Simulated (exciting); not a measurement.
# The O K edge of BaTiO₃: the core exciton

BaTiO₃ (space group R3m, No. 160); a = 5.655 Å and c = 6.955 Å. The absorbing O atom has two Ti at 1.87 to 2.14 Å as nearest neighbours. The all-electron program exciting solved the Bethe–Salpeter equation for the O K edge on LDA bands, with 41 empty bands on 3 × 3 × 3 k-points and a Lorentzian half width of 0.45 eV. One curve leaves out the interaction between the excited electron and the core hole.

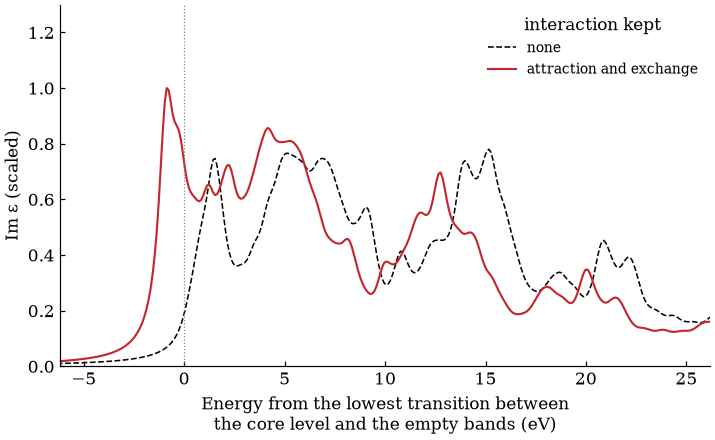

Of the absorption drawn, the part below 3 eV rises from 14 to 28 %: the attraction between the electron and the hole moves weight down. The maximum at −0.8 eV lies under the onset: there the electron is bound to the core hole. On 27 k-points such energies aren't converged. Leaving out the exchange part of the interaction changes the curve by at most 8 % of its height. With 27 k-points the small features at higher energy aren't all real. BaTiO₃ takes this structure only under other conditions, such as another temperature or pressure, or with additions.

Unless a measurement is named, the values are calculated.

Measured cost of this study's runs, whether or not they are used above (exciting, LDA, LAPW, BaTiO3, 5 atoms), on shared hosts:

| run | k-mesh | empty bands | hardware | runs | wall time |
| --- | --- | --- | --- | --- | --- |
| SCF | 4×4×4 | – | 2 MPI ranks of Arm Neoverse N1 | 2 | 5.7 to 6 min each |
| core-level BSE | 3×3×3 | 41 | 2 MPI ranks of Arm Neoverse N1 | 1 | 29 min |
| independent-particle core spectrum, from stored matrix elements | 3×3×3 | 41 | 2 threads of Arm Neoverse N1 | 1 | 3 s |
| core-level BSE without exchange, from stored matrix elements | 3×3×3 | 41 | 2 threads of Arm Neoverse N1 | 1 | 20 s |

Each time is that of one step. Some steps read the files of earlier runs, which need not all be listed here.
